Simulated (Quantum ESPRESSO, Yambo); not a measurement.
Two runs on GaN (P6_3mc).

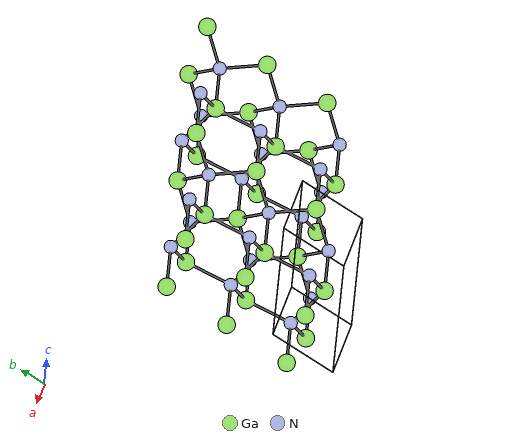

The structure (gallium green, nitrogen light blue). 2×3×2 cells are drawn. Some periodic images of atoms are drawn too.

The database entry behind the starting cell differs from later determinations by our own check (about 0.3 % short, ideal inner coordinate), so it need not match the best structure at ambient conditions.

```
Ga N
1.0
     3.18000    0.00000    0.00000
    -1.59000    2.75396    0.00000
     0.00000    0.00000    5.16600
Ga N
2 2
Direct
  0.33333 0.66667 0.00000
  0.66667 0.33333 0.50000
  0.33333 0.66667 0.37500
  0.66667 0.33333 0.87500
```

The cell and positions come from the Crystallography Open Database and are kept as given unless a step says otherwise.

The first (Yambo, G0W0 on PBE, norm-conserving files, 6×6×4 mesh, 102 bands, screening to 156.5 eV, Godby-Needs plasmon pole) moved the gap on the mesh from 2.00 eV to 2.86 eV.

Question: What gap does the second give (Yambo, one-shot Hartree-Fock on PBE, norm-conserving files, 6×6×4 mesh, 102 bands, static)?

9.44 eV, that is +6.59 eV from the first. Without screening, exchange opens the gap far too much.

The many-body steps are scalar-relativistic: spin-orbit coupling is not in them.

Wall times in the study that this comes from, which may hold more runs than are used here (GaN, 4 atoms, k-mesh 6×6×4, cutoff 104 Ry), all on 4 MPI ranks of Arm Neoverse V2, shared host:

| program | run | level | bands | wall time |
| --- | --- | --- | --- | --- |
| Quantum ESPRESSO's pw.x | SCF | PBE | – | 16 s |
| Quantum ESPRESSO's pw.x | states at fixed density | PBE | 214 | 58 s |

Each time is that of one step. Some steps read the files of earlier runs, which need not all be listed here.

[Paths, hosts, dates, memory and timing lines, banners, echoed tables and standing remarks are left out of the program output.]

[Logs are printed without paths, hosts, clocks, repeated set-up lines and the standing remarks that a program may print on its own settings, such as how far it seeks lower states.]

[Runs of the session that timed out or met a known fault of the program may be left out.]

[Hosts, paths, dates, database ids (printed as entryN), source tags and the programs' standing remarks are cut or masked in the printed files.]

[This study's Quantum ESPRESSO runs used version 7.5.]
